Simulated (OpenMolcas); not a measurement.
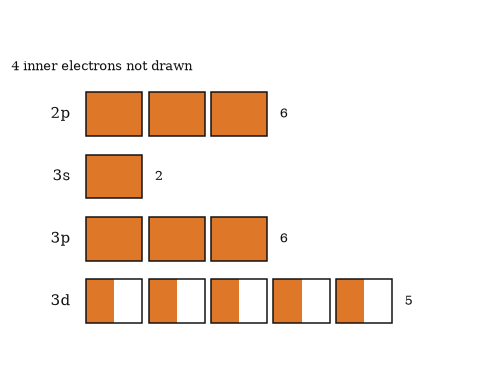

The outer shells of the leading configuration of the lowest level: a box for each of the 2l + 1 orbitals, shaded by the share of the shell that is filled, with the electron count at the right.

**Mn²⁺: multiconfigurational calculation (part 1 of 2)**

System: Mn²⁺, among 5 point charges of −1.5 e at 1.82 Å, square pyramid (C4v), axial distortion 0.92, whose field is part of the energies.
Method: state-averaged CASSCF, active space 5 electrons in the shell 3d, basis ANO-RCC-VDZP, DKH2 scalar Hamiltonian, spin-orbit coupling by RASSI with atomic mean-field integrals (OpenMolcas).

## Key numbers

| quantity | value |
| --- | --- |
| outcome | converged |
| energy of the lowest spin-free term | −1161.05343 hartree |
| energy of the lowest spin-orbit level | −1161.05350 hartree |
| largest spread among components of a term | 0.0 cm⁻¹ |
| hardware | 1 thread of Arm Neoverse V1, 24 GiB of memory available, shared host |
| wall time | 26 s |

## Remarks

Without dynamic correlation the splittings between terms come out too large, often by 20 to 50 %. To bear in mind: point charges lack covalency, field too small at true ligand charges; small active space favours high spin, ground spin may be wrong.

## Input
```
&GATEWAY
Coord
1

Mn 0.0 0.0 0.0
Basis=ANO-RCC-VDZP
Group=NoSym
NoMove
AngMom=0.0 0.0 0.0
AMFI
XField
5 Angstrom 0
1.820000 0.000000 0.000000 -1.500000
0.000000 1.820000 0.000000 -1.500000
-1.820000 0.000000 0.000000 -1.500000
0.000000 -1.820000 0.000000 -1.500000
0.000000 0.000000 1.674400 -1.500000
&SEWARD
&RASSCF
FileOrb=start.orb
Symmetry=1
Spin=6
nActEl=5 0 0
Inactive=9
Ras2=5
CIRoot=1 1 1
SDav=1
CIMx=300
Iter=120 100
PrWF=0.3
OrbListing=Nothing
MaxOrb=0
SupSym
1
10 10 11 12 13 14 23 24 25 26 27
>>> COPY $Project.JobIph JOB001
&RASSCF
FileOrb=start.orb
Symmetry=1
Spin=4
nActEl=5 0 0
Inactive=9
Ras2=5
CIRoot=24 24 1
SDav=24
CIMx=300
Iter=120 100
PrWF=0.3
OrbListing=Nothing
MaxOrb=0
SupSym
1
10 10 11 12 13 14 23 24 25 26 27
>>> COPY $Project.JobIph JOB002
&RASSCF
FileOrb=start.orb
Symmetry=1
Spin=2
nActEl=5 0 0
Inactive=9
Ras2=5
CIRoot=75 75 1
SDav=75
CIMx=300
Iter=120 100
PrWF=0.3
OrbListing=Nothing
MaxOrb=0
SupSym
1
10 10 11 12 13 14 23 24 25 26 27
>>> COPY $Project.JobIph JOB003
&RASSI
NrOfJobIphs=3 1 24 75
1
1 2 3 4 5 6 7 8 9 10 11 12 13 14 15 16 17 18 19 20 21 22 23 24
1 2 3 4 5 6 7 8 9 10 11 12 13 14 15 16 17 18 19 20 21 22 23 24 25 26 27
28 29 30 31 32 33 34 35 36 37 38 39 40 41 42 43 44 45 46 47 48 49 50 51
52 53 54 55 56 57 58 59 60 61 62 63 64 65 66 67 68 69 70 71 72 73 74 75
IphNames
JOB001
JOB002
JOB003
EJob
SpinOrbit
DIPRint=1.0
SOCoupling=1000.0
Subsets=2
Property=9
'ANGMOM' 1 'ANGMOM' 2 'ANGMOM' 3 'MLTPL  1' 1 'MLTPL  1' 2 'MLTPL  1' 3
'AMFI' 1 'AMFI' 2 'AMFI' 3
SOProperty=3
'ANGMOM' 1 'ANGMOM' 2 'ANGMOM' 3
```

The file start.orb holds starting orbitals from an earlier step. A driver script formed the levels outside the program, from RASSI's spin-orbit matrix and the active-space energies, averaged over the components of each term or state.

Launched with:
```bash
OMP_NUM_THREADS=1 MOLCAS_MEM=1689 MOLCAS_PROJECT=a pymolcas a.inp > a.log  # once for each step of the input, in one work folder
```

## Log (extracts)
```
--- SEWARD ---
Basis set label: MN.ANO-RCC...5S4P2D1F.

      Electronic valence basis set:
      ------------------
      Associated Effective Charge  25.000000 au
      Associated Actual Charge     25.000000 au
      Nuclear Model: Point charge

      Shell  nPrim  nBasis  Cartesian Spherical Contaminant
         s      21       5        X
         p      15       4        X
         d      10       2                 X
         f       6       1                 X
                  Relativistic Douglas-Kroll-Hess integrals:
                    - DKH order of Hamiltonian: 2
                    - DKH order of Properties : 0
                  Atomic mean-field integrals
--- RASSCF ---
Wave function specifications:
      -----------------------------

      Number of closed shell electrons          18
      Number of electrons in active shells       5
      Max number of holes in RAS1 space          0
      Max nr of electrons in RAS3 space          0
      Number of inactive orbitals                9
      Number of active orbitals                  5
      Number of secondary orbitals              20
      Spin quantum number                      2.5
      State symmetry                             1
Orbital specifications:
      -----------------------

      Symmetry species                           1
                                                 a
      Frozen orbitals                            0
      Inactive orbitals                          9
      Active orbitals                            5
      RAS1 orbitals                              0
      RAS2 orbitals                              5
      RAS3 orbitals                              0
      Secondary orbitals                        20
      Deleted orbitals                           0
      Number of basis functions                 34
      Number of CSFs                             1
      Number of root(s) required                 1
      Iter CI   SX   CI       RASSCF       Energy    max ROT     max BLB   max BLB  Level Ln srch  Step   QN
          iter iter root      energy       change     param      element    value   shift minimum  type update
 Nr of preliminary CI iterations:   1
      Total energies have been shifted. Add                -1000.00 au
        1   1    7    1  -161.02943720    0.00E+00   1.04E-01*  14  27 1  1.37E-01*  0.00   0.00    SX    NO
        2   1    7    1  -161.04281909   -1.34E-02* -5.90E-02    9  22 1  1.20E-01*  0.00   0.00    SX    NO
        3   1    7    1  -161.04488975   -2.07E-03*  4.68E-02    8  21 1 -9.47E-02*  0.00   0.00    SX    NO
        4   1    7    1  -161.04738126   -2.49E-03* -4.17E-02    9  22 1  8.38E-02*  0.00   0.00    SX    NO
        5   1    7    1  -161.04839522   -1.01E-03*  1.82E-02    8  21 1 -7.34E-02*  0.00   0.52    LS   YES
        6   1    6    1  -161.05340041   -5.01E-03* -1.92E-03    8  21 1 -4.29E-03*  0.00   1.09    QN   YES
        7   1    5    1  -161.05343377   -3.34E-05*  4.14E-05    9  22 1  4.01E-04*  0.00   0.97    QN   YES
        8   1    4    1  -161.05343384   -6.81E-08* -9.86E-06    9  22 1  4.33E-05   0.00   1.10    QN   YES
        9   1    3    1  -161.05343384   -1.16E-09  -1.13E-06   10  23 1  1.44E-06   0.00   1.05    QN   YES
      Convergence after  9 iterations
       10   1    3    1  -161.05343384   -1.14E-12  -1.13E-06    8  21 1 -1.49E-07   0.00   1.05    QN   YES
      Natural orbitals and occupation numbers for root  1
      sym 1:   1.000000   1.000000   1.000000   1.000000   1.000000
::    RASSCF root number  1 Total energy:  -1161.05343384
--- RASSCF ---
Wave function specifications:
      -----------------------------

      Number of closed shell electrons          18
      Number of electrons in active shells       5
      Max number of holes in RAS1 space          0
      Max nr of electrons in RAS3 space          0
      Number of inactive orbitals                9
      Number of active orbitals                  5
      Number of secondary orbitals              20
      Spin quantum number                      1.5
      State symmetry                             1
Orbital specifications:
      -----------------------

      Symmetry species                           1
                                                 a
      Frozen orbitals                            0
      Inactive orbitals                          9
      Active orbitals                            5
      RAS1 orbitals                              0
      RAS2 orbitals                              5
      RAS3 orbitals                              0
      Secondary orbitals                        20
      Deleted orbitals                           0
      Number of basis functions                 34
      Number of CSFs                            24
      Number of root(s) required                24
      Iter CI   SX   CI       RASSCF       Energy    max ROT     max BLB   max BLB  Level Ln srch  Step   QN
          iter iter root      energy       change     param      element    value   shift minimum  type update
 Nr of preliminary CI iterations:   1
      Total energies have been shifted. Add                -1000.00 au
        1   1    3    0  -160.86976737    0.00E+00   2.10E-02   14  27 1 -2.47E-02*  0.00   0.00    SX    NO
        2   1    6    0  -160.87058429   -8.17E-04* -1.42E-02    9  20 1 -3.36E-02*  0.00   0.00    SX    NO
        3   1    6    0  -160.87075781   -1.74E-04* -1.36E-02    8  21 1  2.53E-02*  0.00   0.00    SX    NO
        4   1    6    0  -160.87086255   -1.05E-04* -1.21E-02    8  21 1 -2.37E-02*  0.00   0.00    SX    NO
        5   1    6    0  -160.87096464   -1.02E-04*  5.60E-03    8  21 1  2.12E-02*  0.00   0.53    LS   YES
        6   1    5    0  -160.87137492   -4.10E-04*  1.32E-04    8  21 1  5.49E-04*  0.00   1.02    QN   YES
        7   1    3    0  -160.87137516   -2.39E-07* -1.23E-06    8  21 1  6.67E-06   0.00   1.01    QN   YES
        8   1    2    0  -160.87137516   -2.34E-11   7.61E-08    7  19 1  3.62E-07   0.00   1.03    QN   YES
      Convergence after  8 iterations
        9   1    2    0  -160.87137516    4.55E-13   7.61E-08    7  19 1  5.57E-08   0.00   1.03    QN   YES
      Natural orbitals and occupation numbers for root  1
      sym 1:   1.030616   1.155852   0.816509   1.697256   0.299768
      Natural orbitals and occupation numbers for root  2
      sym 1:   1.030616   1.697256   0.299768   1.155852   0.816509
      Natural orbitals and occupation numbers for root  3
      sym 1:   1.884317   1.000000   1.000000   1.000000   0.115683
::    RASSCF root number  1 Total energy:  -1160.93097137
::    RASSCF root number  2 Total energy:  -1160.93097137
::    RASSCF root number  3 Total energy:  -1160.92767834
::    RASSCF root number  4 Total energy:  -1160.91834950
::    RASSCF root number  5 Total energy:  -1160.91834950
::    RASSCF root number  6 Total energy:  -1160.91293070
::    RASSCF root number  7 Total energy:  -1160.91131602
::    RASSCF root number  8 Total energy:  -1160.91033479
::    RASSCF root number  9 Total energy:  -1160.90869093
::    RASSCF root number 10 Total energy:  -1160.89060851
::    RASSCF root number 11 Total energy:  -1160.89060851
::    RASSCF root number 12 Total energy:  -1160.87963592
::    RASSCF root number 13 Total energy:  -1160.87624413
::    RASSCF root number 14 Total energy:  -1160.87329424
::    RASSCF root number 15 Total energy:  -1160.86947147
::    RASSCF root number 16 Total energy:  -1160.86839705
::    RASSCF root number 17 Total energy:  -1160.86839705
::    RASSCF root number 18 Total energy:  -1160.81429841
::    RASSCF root number 19 Total energy:  -1160.81214364
::    RASSCF root number 20 Total energy:  -1160.81214364
::    RASSCF root number 21 Total energy:  -1160.81199223
::    RASSCF root number 22 Total energy:  -1160.79706343
::    RASSCF root number 23 Total energy:  -1160.78955659
::    RASSCF root number 24 Total energy:  -1160.78955659
--- RASSCF ---
Wave function specifications:
      -----------------------------

      Number of closed shell electrons          18
      Number of electrons in active shells       5
      Max number of holes in RAS1 space          0
      Max nr of electrons in RAS3 space          0
      Number of inactive orbitals                9
      Number of active orbitals                  5
      Number of secondary orbitals              20
      Spin quantum number                      0.5
      State symmetry                             1
Orbital specifications:
      -----------------------

      Symmetry species                           1
                                                 a
      Frozen orbitals                            0
      Inactive orbitals                          9
      Active orbitals                            5
      RAS1 orbitals                              0
      RAS2 orbitals                              5
      RAS3 orbitals                              0
      Secondary orbitals                        20
      Deleted orbitals                           0
      Number of basis functions                 34
      Number of CSFs                            75
      Number of root(s) required                75
      Iter CI   SX   CI       RASSCF       Energy    max ROT     max BLB   max BLB  Level Ln srch  Step   QN
          iter iter root      energy       change     param      element    value   shift minimum  type update
 Nr of preliminary CI iterations:   1
      Total energies have been shifted. Add                -1000.00 au
        1   1    4    0  -160.76309566    0.00E+00   1.16E-02   10  23 1 -1.27E-02*  0.00   0.00    SX    NO
        2   1    6    0  -160.76337995   -2.84E-04*  8.27E-03    8  21 1 -1.99E-02*  0.00   0.00    SX    NO
        3   1    6    0  -160.76343520   -5.52E-05*  7.94E-03    8  21 1  1.52E-02*  0.00   0.00    SX    NO
        4   1    6    0  -160.76347155   -3.63E-05*  7.16E-03    8  21 1 -1.43E-02*  0.00   0.00    SX    NO
        5   1    6    0  -160.76350514   -3.36E-05*  3.36E-03    8  21 1  1.30E-02*  0.00   0.52    LS   YES
        6   1    5    0  -160.76366002   -1.55E-04* -5.11E-05    9  20 1  1.89E-04*  0.00   1.02    QN   YES
        7   1    3    0  -160.76366005   -3.48E-08* -8.06E-07    7  19 1  3.07E-06   0.00   1.01    QN   YES
        8   1    2    0  -160.76366005   -1.59E-11  -1.32E-07    7  19 1  6.12E-07   0.00   1.08    QN   YES
      Convergence after  8 iterations
        9   1    2    0  -160.76366005   -4.55E-13  -1.32E-07    7  15 1 -4.44E-08   0.00   1.08    QN   YES
      Natural orbitals and occupation numbers for root  1
      sym 1:   0.100360   1.054598   0.163749   1.840647   1.840647
      Natural orbitals and occupation numbers for root  2
      sym 1:   0.299177   1.713744   0.134467   1.844063   1.008549
      Natural orbitals and occupation numbers for root  3
      sym 1:   1.713744   0.299177   0.134467   1.008549   1.844063
::    RASSCF root number  1 Total energy:  -1160.88296649
::    RASSCF root number  2 Total energy:  -1160.87452717
::    RASSCF root number  3 Total energy:  -1160.87452717
::    RASSCF root number  4 Total energy:  -1160.86600535
::    RASSCF root number  5 Total energy:  -1160.86355266
::    RASSCF root number  6 Total energy:  -1160.86355266
::    RASSCF root number  7 Total energy:  -1160.86240673
::    RASSCF root number  8 Total energy:  -1160.86057862
::    RASSCF root number  9 Total energy:  -1160.85895518
::    RASSCF root number 10 Total energy:  -1160.85895518
::    RASSCF root number 11 Total energy:  -1160.85708356
::    RASSCF root number 12 Total energy:  -1160.85673636
::    RASSCF root number 13 Total energy:  -1160.84944511
::    RASSCF root number 14 Total energy:  -1160.83967373
::    RASSCF root number 15 Total energy:  -1160.83966740
::    RASSCF root number 16 Total energy:  -1160.83966740
::    RASSCF root number 17 Total energy:  -1160.83460389
::    RASSCF root number 18 Total energy:  -1160.83341786
::    RASSCF root number 19 Total energy:  -1160.83069887
::    RASSCF root number 20 Total energy:  -1160.83069887
::    RASSCF root number 21 Total energy:  -1160.82319061
::    RASSCF root number 22 Total energy:  -1160.82106054
::    RASSCF root number 23 Total energy:  -1160.82106054
::    RASSCF root number 24 Total energy:  -1160.81212896
::    RASSCF root number 25 Total energy:  -1160.81011231
::    RASSCF root number 26 Total energy:  -1160.81011231
::    RASSCF root number 27 Total energy:  -1160.80796312
::    RASSCF root number 28 Total energy:  -1160.80775886
::    RASSCF root number 29 Total energy:  -1160.80736093
::    RASSCF root number 30 Total energy:  -1160.80545350
```

(Continued in part 2.)
